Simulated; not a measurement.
WS2: geometry relaxation (part 1 of 2)

- system: WS2 (R3m, 3 atoms in the cell)
- method: DFT BLYP + D3(BJ), scalar-relativistic, plane waves, PAW, spin-polarised

The structure derives from an entry of the Crystallography Open Database. It belongs to a series of runs on one base structure; here: volume × 1.02.

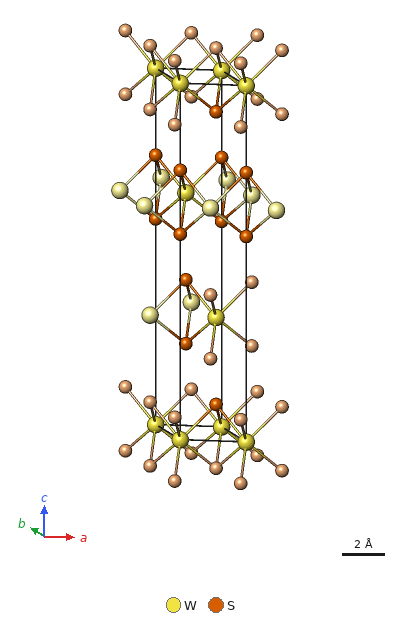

*The structure as given in the input (ball-and-stick view of the cell 3 times as large as that of the calculation, set on its symmetry axes, seen slightly off an axis; neighbours outside the cell are drawn fainter). An atom can appear more than once, as a periodic image.*

Input:
```yaml
crystal:
  lattice:
    - [1.6039732773, 0.9260544034, 5.898502683]
    - [-1.6039732773, 0.9260544034, 5.898502683]
    - [0.0, -1.8521088068, 5.898502683]
  atoms:
    - { symbol: W, position: [-0.0006237708, -0.0006237708, -0.0006237708], spin: 0.05 }
    - { symbol: S, position: [0.7554561605, 0.7554561605, 0.7554561605] }
    - { symbol: S, position: [0.5764676102, 0.5764676102, 0.5764676102] }
basis:
  ecutwfc: 420
  ecutrho_ratio: 4
kpoints:
  mp_grid: { grid: [8, 8, 8] }
hamiltonian:
  xc: blyp
  dispersion: d3bj
scf:
  occupations: { method: gaussian, width: 0.05 }
output:
  forces: true
  stress: true
  eigenvalues: true
  populations: true
magnetization:
  spin_polarized: true
relax:
  f_tol: 0.01
  max_steps: 40
  cell: { stress_tol: 0.1, fix: [volume] }
```

Run as:
```bash
dft run input.yaml --threads 4 --pin off --max-ram 8192MiB --backend cpu --events-out ev --progress --plain --runs-dir out
```

Output:
```
basis.fft_grid_basis auto: the FFT boxes are laid along the combinations [[1, 0, -1], [0, 1, -1], [0, 0, 1]] of the cell's own vectors, 3.208, 3.208 and 6.182 Å long. The dense box has 24×24×45 points. Along the cell's own vectors, as sized, it would have 45×45×45, 3.52 times as many. Of the 6 symmetry operations that the crystal satisfies within crystal.symmetry.tolerance (time reversal apart; of a slab, those that keep its plane) the dense box along the cell's own vectors carries 6, and the one as laid loses 4 of those. basis.fft_grid_basis: typed keeps the cell's own vectors: state it where this run's energies or levels are differenced outside the engine with another run's, or held beside a run that keeps those vectors.
Engine: dft, aarch64-unknown-linux-gnu
Pseudopotentials: kind: paw
Pseudopotential: W, paw, valence charge 14, recommended cutoff 420 eV (normal), W.paw
Pseudopotential: S, paw, valence charge 6, recommended cutoff 420 eV (normal), S.paw
Functional definition: BLYP
  parameter beta = 0.0042
  parameter a = 0.04918
  parameter b = 0.132
  parameter c = 0.2533
  parameter d = 0.349
  exchange = b88_x(beta = beta)
  correlation = lyp_c(a = a, b = b, c = c, d = d)
Crystal: 3 atoms, lattice volume = 52.569 Å³
Basis set: ecut = 420 eV, 1039 PW (Γ), FFT grids on a1−a3, a2−a3, a3, exchange–correlation on 48×48×90 points (8 copies of the dense FFT grid, shifted against one another)
Bands: 18, of which v1, the nominal top of the filled ones, is band 13 counted from 1 (12 counted from 0)
Symmetry: 6 space group operations
Space group: R3m (ITA 160), of the structure as read, at distance tolerance 3.7e-5 Å
Magnetic group: BNS 160.65 (UNI 1295), of the structure as read, at distance tolerance 3.7e-5 Å
k-points: 65 of 512 (time reversal used)
Non-local potential: W, projectors of the file, l = 0: 3, l = 1: 2, l = 2: 2, l = 3: 1
Non-local potential: S, projectors of the file, l = 0: 2, l = 1: 2, l = 2: 2
PAW form: soft (Blöchl's): semilocal exchange-correlation on the pseudo side does not see the compensation charge
PAW frozen core: W, regenerated for the run's functional, and the local potential with it (the file was generated under x = pbe(κ = 0.804, μ = 0.2195149727645171), c = pbe(β = 0.06672455060314922))
PAW frozen core: S, regenerated for the run's functional, and the local potential with it (the file was generated under x = pbe(κ = 0.804, μ = 0.2195149727645171), c = pbe(β = 0.06672455060314922))
PAW one-centre angular grid: W, 590 points (default); XC on 64 Gauss nodes
PAW one-centre angular grid: S, 110 points (default); XC on 64 Gauss nodes
Initial density: superposition of atomic densities (chi_scale 0.1, normalization cell)
Starting moments: Σ|m| = 0.05 μB on 1 of 3 sites
Initial wavefunctions: pseudopotential atomic-orbital guess
Functional: x = b88, c = lyp
SCF iter   1: F=—  HF=-12227.703962 eV  |F-HF|=—  |Δ(HF+E_count)|=         —  Δρ=2.54e-2 (↑2.54e-2 ↓2.49e-2)  dr2=1.58e0  dr2_m=2.85e-4  M=0.000 μB ∫|m|=0.022 μB  β_m=0.30  ethr=3.10e-3  ⟨swp⟩=5.9  Hψ=13059  notcnv=0
Mixer restart at iter 1: flushing history
preconditioner: auto → none  [insulator: Δε(μ)=0.914 eV  Ē_g=9.539 eV  σ=0.050 eV  W_gap=1.00  n_scr=16 (ndim 8)  ℏωp=21.7 eV  f_vac=0.000  D(μ)=0.00/eV (n_scr^D=0)  ε∞_Penn≈6.2]
SCF iter   2: F=—  HF=-12227.136385 eV  |F-HF|=—  |Δ(HF+E_count)|=   5.68e-1  Δρ=1.37e-2 (↑1.37e-2 ↓1.34e-2)  dr2=3.21e-1  dr2_m=1.53e-4  M=0.000 μB ∫|m|=0.019 μB  β_m=0.41  ethr=3.10e-3  ⟨swp⟩=2.6  Hψ=4908  notcnv=0  defer=130
SCF iter   3: F=—  HF=-12227.076684 eV  |F-HF|=—  |Δ(HF+E_count)|=   5.97e-2  Δρ=5.19e-3 (↑5.17e-3 ↓5.19e-3)  dr2=2.68e-2  dr2_m=4.26e-5  M=0.000 μB ∫|m|=0.012 μB  β_m=0.55  ethr=1.24e-3  ⟨swp⟩=2.0  Hψ=3850  notcnv=0  defer=130
SCF iter   4: F=—  HF=-12227.163860 eV  |F-HF|=—  |Δ(HF+E_count)|=         —  Δρ=2.33e-3 (↑2.04e-3 ↓2.33e-3)  dr2=3.03e-2  dr2_m=2.02e-5  M=0.000 μB ∫|m|=0.003 μB  β_m=0.55  ethr=1.03e-4  ⟨swp⟩=2.2  Hψ=3938  notcnv=0  defer=130
Mixer restart at iter 4: flushing history
SCF iter   5: F=—  HF=-12227.202712 eV  |F-HF|=—  |Δ(HF+E_count)|=   3.89e-2  Δρ=1.26e-3 (↑1.26e-3 ↓1.22e-3)  dr2=9.55e-3  dr2_m=4.70e-6  M=0.000 μB ∫|m|=0.003 μB  β_m=0.47  ethr=1.03e-4  ⟨swp⟩=3.2  Hψ=4381  notcnv=0  defer=130
SCF iter   6: F=—  HF=-12227.199585 eV  |F-HF|=—  |Δ(HF+E_count)|=   3.13e-3  Δρ=7.72e-4 (↑6.34e-4 ↓7.72e-4)  dr2=2.07e-3  dr2_m=3.81e-6  M=0.000 μB ∫|m|=0.002 μB  β_m=0.63  ethr=3.67e-5  ⟨swp⟩=1.9  Hψ=3788  notcnv=0  defer=130
SCF iter   7: F=—  HF=-12227.209934 eV  |F-HF|=—  |Δ(HF+E_count)|=   1.03e-2  Δρ=3.77e-4 (↑3.48e-4 ↓3.77e-4)  dr2=1.07e-3  dr2_m=2.49e-7  M=0.000 μB ∫|m|=0.000 μB  β_m=0.51  ethr=7.98e-6  ⟨swp⟩=2.0  Hψ=3892  notcnv=0  defer=130
SCF iter   8: F=—  HF=-12227.211074 eV  |F-HF|=—  |Δ(HF+E_count)|=   1.14e-3  Δρ=1.58e-4 (↑1.58e-4 ↓1.58e-4)  dr2=7.38e-5  dr2_m=9.11e-9  M=0.000 μB ∫|m|=0.000 μB  β_m=0.54  ethr=4.12e-6  ⟨swp⟩=2.0  Hψ=3271  notcnv=0  defer=130
SCF iter   9: F=—  HF=-12227.211155 eV  |F-HF|=—  |Δ(HF+E_count)|=   8.09e-5  Δρ=6.05e-5 (↑5.61e-5 ↓6.05e-5)  dr2=1.26e-5  dr2_m=3.34e-9  M=0.000 μB ∫|m|=0.000 μB  β_m=0.54  ethr=2.84e-7  ⟨swp⟩=2.0  Hψ=3037  notcnv=0  defer=130
SCF iter  10: F=—  HF=-12227.211215 eV  |F-HF|=—  |Δ(HF+E_count)|=   6.06e-5  Δρ=1.21e-5 (↑1.21e-5 ↓1.18e-5)  dr2=4.21e-7  dr2_m=5.57e-11  M=0.000 μB ∫|m|=0.000 μB  β_m=0.75  ethr=4.85e-8  ⟨swp⟩=2.1  Hψ=3863  notcnv=0  defer=130
SCF iter  11: F=—  HF=-12227.211217 eV  |F-HF|=—  |Δ(HF+E_count)|=   1.42e-6  Δρ=1.50e-6 (↑1.50e-6 ↓1.46e-6)  dr2=2.77e-9  dr2_m=1.75e-11  M=0.000 μB ∫|m|=0.000 μB  β_m=0.80  ethr=1.62e-9  ⟨swp⟩=2.3  Hψ=4017  notcnv=0  defer=130
SCF iter  12: F=-12227.211217 eV  HF=-12227.211217 eV  |F-HF|=7.42e-9  |Δ(HF+E_count)|=   1.04e-8  Δρ=1.23e-6 (↑1.23e-6 ↓1.12e-6)  dr2=8.18e-9  dr2_m=1.81e-12  M=0.000 μB ∫|m|=0.000 μB  ethr=1.07e-11  ⟨swp⟩=7.6  Hψ=9417  notcnv=0
WARN: the starting moments were not kept: the SCF closed with an absolute magnetisation of 1.9e-6 μB, where they sum to 0.05 μB in size (1 site). That is at most 0.1 of that sum. Measured as dr2_m measures the in/out step, that magnetisation stands 3.8e-13 eV from none, at or under the dr2_threshold of 1.0e-7 eV: it is no larger than a step whose dr2_m would equal this threshold. The system may hold no moment; this SCF shows only that its start led to no more than that. To try another start: raise the starting moments (crystal.atoms[].spin, magnetization.per_species, magnetization.initial_magnetization, or on a non-collinear deck that types none of these the spinor_matrix: blocks that start its atoms; where the total moment is fixed, keep their sum and leave initial_magnetization as it is; typed ones take the place of any that the run laid by itself, positive ones on a crystal's lanthanoids without a Hubbard term where scf.initial_density.shell_occupations: [] is typed) or, if the notice of its spin-set hold's release reads "site moments contracting" or "site moments show no strong build", lengthen the hold (scf.mixing.spin_hold: { on: { confirm: 4 } }). Each may lead to a state that holds a moment. A second SCF, from the converged charge density, with the starting moments and any scf.initial_density.shell_occupations laid on it anew, would have followed, and was not run: the deck does not ask for one (magnetization.retry_lost_moments is false, the default). To let it run, set magnetization.retry_lost_moments: true and run the deck again, where that key's refused combinations let it; where memory then withholds it, that run's warning says so.
SCF 1 converged in 12 iterations: F = -12227.211217 eV  dr2 = 8.18e-9
  greatest PAW one-centre occupation: 1.000 electrons in one spin orbital (limit 2), on the W atom at site 0 (counted from 0), in its partial waves of l = 0
relax step   1: F+E_penalty+E_count = -12227.21121683 eV  Δ(F+E_penalty+E_count) = +0.000e0 eV  max|allowed force component| = 3.078e-1 eV/Å  Δτ_max = 0.0000 Å  P = -3.167 GPa  Ω = 52.569 Å³  fix = [volume]  reactions: volume -3.167 GPa  (12 SCF iters, dr2 threshold 1.00e-7 eV, accepted)
Basis set: ecut = 420 eV, 1033 PW (Γ), FFT grids on a1−a3, a2−a3, a3, exchange–correlation on 48×48×90 points (8 copies of the dense FFT grid, shifted against one another)
Initial density: handed on by an earlier stage of this run
Starting moments: Σ|m| = 0.05 μB on 1 of 3 sites; this step starts from the density that it was given
Initial wavefunctions: those handed on with the density
iter 1 solved again at ethr=7.02e-6 eV; its pass at ethr=3.10e-3 eV (dr2=1.83e-3 eV) is discarded
SCF iter   1: F=—  HF=-12227.212635 eV  |F-HF|=—  |Δ(HF+E_count)|=         —  Δρ=1.13e-3 (↑1.13e-3 ↓1.13e-3)  dr2=1.88e-3  dr2_m=5.79e-8  M=0.000 μB ∫|m|=0.000 μB  β_m=0.65  ethr=7.02e-6  ⟨swp⟩=1.9  Hψ=14338  notcnv=0
preconditioner: auto → none  [insulator: Δε(μ)=1.008 eV  Ē_g=9.373 eV  σ=0.050 eV  W_gap=1.00  n_scr=16 (ndim 8)  ℏωp=21.7 eV  f_vac=0.010  D(μ)=0.00/eV (n_scr^D=0)  ε∞_Penn≈6.4]
SCF iter   2: F=—  HF=-12227.213365 eV  |F-HF|=—  |Δ(HF+E_count)|=   7.29e-4  Δρ=4.33e-4 (↑4.33e-4 ↓4.32e-4)  dr2=2.96e-4  dr2_m=1.20e-8  M=0.000 μB ∫|m|=0.000 μB  β_m=0.50  ethr=7.02e-6  ⟨swp⟩=2.0  Hψ=3484  notcnv=0
SCF iter   3: F=—  HF=-12227.213938 eV  |F-HF|=—  |Δ(HF+E_count)|=   5.73e-4  Δρ=2.21e-4 (↑2.21e-4 ↓2.21e-4)  dr2=9.88e-5  dr2_m=4.29e-9  M=0.000 μB ∫|m|=0.000 μB  β_m=0.69  ethr=1.14e-6  ⟨swp⟩=2.0  Hψ=3320  notcnv=0
SCF iter   4: F=—  HF=-12227.214341 eV  |F-HF|=—  |Δ(HF+E_count)|=   4.03e-4  Δρ=1.36e-4 (↑1.36e-4 ↓1.36e-4)  dr2=1.30e-4  dr2_m=5.75e-10  M=0.000 μB ∫|m|=0.000 μB  β_m=0.53  ethr=3.80e-7  ⟨swp⟩=3.1  Hψ=4796  notcnv=0
SCF iter   5: F=—  HF=-12227.214340 eV  |F-HF|=—  |Δ(HF+E_count)|=   7.42e-7  Δρ=3.96e-5 (↑3.96e-5 ↓3.95e-5)  dr2=4.96e-6  dr2_m=9.84e-11  M=0.000 μB ∫|m|=0.000 μB  β_m=0.49  ethr=3.80e-7  ⟨swp⟩=2.0  Hψ=3057  notcnv=0
SCF iter   6: F=—  HF=-12227.214353 eV  |F-HF|=—  |Δ(HF+E_count)|=   1.27e-5  Δρ=2.48e-5 (↑2.48e-5 ↓2.48e-5)  dr2=2.51e-6  dr2_m=2.67e-11  M=0.000 μB ∫|m|=0.000 μB  β_m=0.50  ethr=1.91e-8  ⟨swp⟩=2.0  Hψ=3280  notcnv=0
SCF iter   7: F=—  HF=-12227.214365 eV  |F-HF|=—  |Δ(HF+E_count)|=   1.15e-5  Δρ=1.10e-5 (↑1.10e-5 ↓1.10e-5)  dr2=2.60e-7  dr2_m=8.74e-13  M=0.000 μB ∫|m|=0.000 μB  β_m=0.75  ethr=9.67e-9  ⟨swp⟩=2.3  Hψ=3856  notcnv=0
SCF iter   8: F=-12227.214366 eV  HF=-12227.214366 eV  |F-HF|=6.88e-9  |Δ(HF+E_count)|=   1.31e-6  Δρ=1.50e-6 (↑1.50e-6 ↓1.50e-6)  dr2=8.79e-9  dr2_m=8.02e-14  M=0.000 μB ∫|m|=0.000 μB  ethr=1.00e-9  ⟨swp⟩=3.8  Hψ=10559  notcnv=0
the starting moments were not kept: the SCF closed with an absolute magnetisation of 1.6e-7 μB, where they sum to 0.05 μB in size (1 site). That is at most 0.1 of that sum. Measured as dr2_m measures the in/out step, that magnetisation stands 3.8e-15 eV from none, at or under the dr2_threshold of 3.0e-7 eV: it is no larger than a step whose dr2_m would equal this threshold.
SCF 2 converged in 8 iterations: F = -12227.214366 eV  dr2 = 8.79e-9
relax step   2: F+E_penalty+E_count = -12227.21436582 eV  Δ(F+E_penalty+E_count) = -3.149e-3 eV  max|allowed force component| = 2.232e-1 eV/Å  Δτ_max = 0.0334 Å  P = -0.091 GPa  Ω = 52.569 Å³  energy of the carried Pulay correction = -1.173e-18 eV  fix = [volume]  reactions: volume -0.091 GPa  (8 SCF iters, dr2 threshold 3.00e-7 eV, accepted)
iter 1 solved again at ethr=1.30e-6 eV; its pass at ethr=3.10e-3 eV (dr2=3.38e-4 eV) is discarded
```

Time and hardware: the run behind this (3 atoms in its input) needed 20 s on 4 threads of Arm Neoverse V1, with a peak memory of 0.49 GiB. The host was shared, and the program was a development build.
